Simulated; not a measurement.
# Rb₂Te: infrared lines

Rb₂Te, cubic, space group Fm3̄m (No. 225), with a = 8.261 Å. Zone-centre modes computed with LDA by linear response, at the computed lattice constants. Each line is drawn with a width of 4 cm⁻¹, chosen for the plot; the lines are those of transverse modes, and the longitudinal ones of polar modes lie higher.

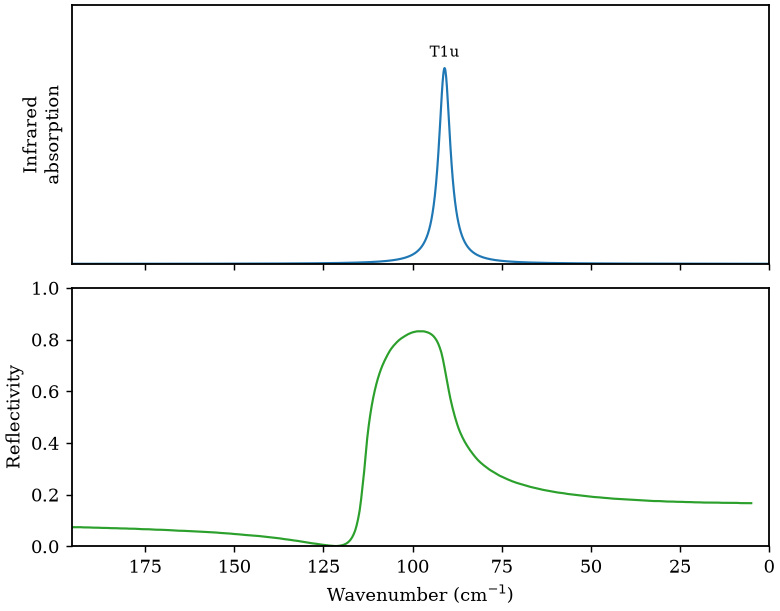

## Read from the plot

1. At which wavenumber is the strongest infrared line?
2. How many lines does the infrared spectrum show, counting those above 3 % of the strongest?

## Answers

1. 91.0 cm⁻¹.
2. One, although there are 6 optical modes at the zone centre.

| frequency (cm⁻¹) | modes | symmetry | infrared (strongest = 100) |
| --- | --- | --- | --- |
| 76.0 | 3 | T2g | 0 |
| 91.0 | 3 | T1u | 100 |

More than 80 % of the light is reflected from about 95 to 105 cm⁻¹: the reststrahlen band. The reflectivity treats each mode as an oscillator whose damping is assumed to be 2 % of its frequency.

The run says nothing on whether this crystal structure is the stable one.

Measured cost: 24 s on 4 threads of Arm Neoverse V2, shared host (DFPT phonons, LDA, Rb2Te, 3 atoms, k-mesh 6×6×6, cutoff 420 eV).
